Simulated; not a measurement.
# Single-point calculation, with input and output: CH5BSi2

System: CH5BSi2.
Method: RKS PBE-D4/def2-TZVPP.

The geometry comes from this level: PBE0-D4/def2-TZVP.

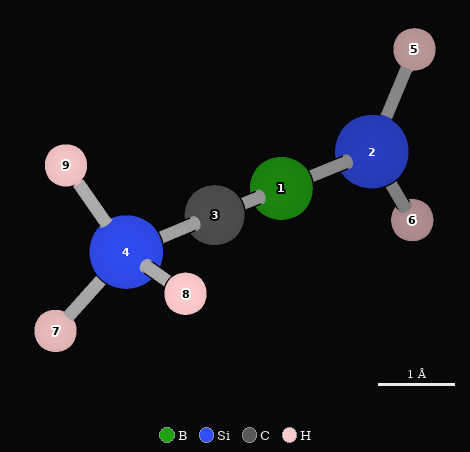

Fig. 1: The structure (ball-and-stick view, seen at a tilt; atoms are numbered from 1 in the order of the input). Bond lengths as drawn: B–C 1.34 Å, B–Si 1.84 Å, C–Si 1.81 Å and H–Si 1.48 to 1.49 Å.

The input
```yaml
crystal:
  periodic: [false, false, false]
  atoms:
    - {symbol: B, position_ang: [-0.055020, 0.858524, -0.398686]}
    - {symbol: Si, position_ang: [-0.140477, 2.522195, -1.179143]}
    - {symbol: C, position_ang: [-0.003298, -0.355963, 0.168846]}
    - {symbol: Si, position_ang: [0.097269, -1.996555, 0.934723]}
    - {symbol: H, position_ang: [-0.279358, 3.796268, -0.436712]}
    - {symbol: H, position_ang: [-0.082564, 2.774013, -2.637561]}
    - {symbol: H, position_ang: [-0.526360, -3.041141, 0.077636]}
    - {symbol: H, position_ang: [1.540372, -2.323446, 1.108430]}
    - {symbol: H, position_ang: [-0.560694, -2.034439, 2.268821]}
basis:
  gaussian: {orbitals: def2-TZVPP}
hamiltonian: {xc: pbe, dispersion: d4}
```

Run on 2 threads of Arm Neoverse V2, 23 GiB of memory available, shared host.

Run as:
```bash
dft run in.yaml --threads 2 --pin off --events-out ev --progress --plain --max-ram 4352MiB
```

The program's output
```
Functional definition: PBE
  name "PBE"
  cite "Perdew, Burke & Ernzerhof, Phys. Rev. Lett. 77, 3865 (1996) doi:10.1103/PhysRevLett.77.3865"
  parent pbe
  parameter kappa = 0.804
  parameter beta = 0.06672455060314922
  exchange = pbe_x(kappa = kappa, mu = beta*pi^2/3)
  correlation = pbe_c(beta = beta)
1220 factors; their error is unknown
mean field evaluation 1: about -17519.9830 eV, gradient 7.4e1 eV
mean field evaluation 2: about -17326.8599 eV, gradient 1.8e2 eV
mean field evaluation 4: about -17533.8606 eV, gradient 2.5e1 eV
mean field evaluation 8: about -17536.4029 eV, gradient 5.5e-1 eV
mean field evaluation 16: about -17536.3689 eV, gradient 1.3e-4 eV
mean field -17536.36891311 eV, -644.4496709790 hartree, gradient 3.0e-5 eV, S^2 0.000000; 1 other end points of the search recorded, 0 dependent functions left out
reference -17536.36896218 eV, -644.4496727825 hartree; 22, 22 occupied and 194, 194 virtual orbitals, 1220 factors
Total energy: -17536.56780112 eV, -644.4569799786 hartree
```

Key numbers

```csv
quantity,value
outcome,converged
total energy,−17536.5678 eV
mean-field energy,−17536.3690 eV
dispersion energy,−0.1988 eV
SCF solution under orbital rotations,stable
wall time,2.3 s (CPU time 4.3 s)
peak memory,0.24 GiB
```
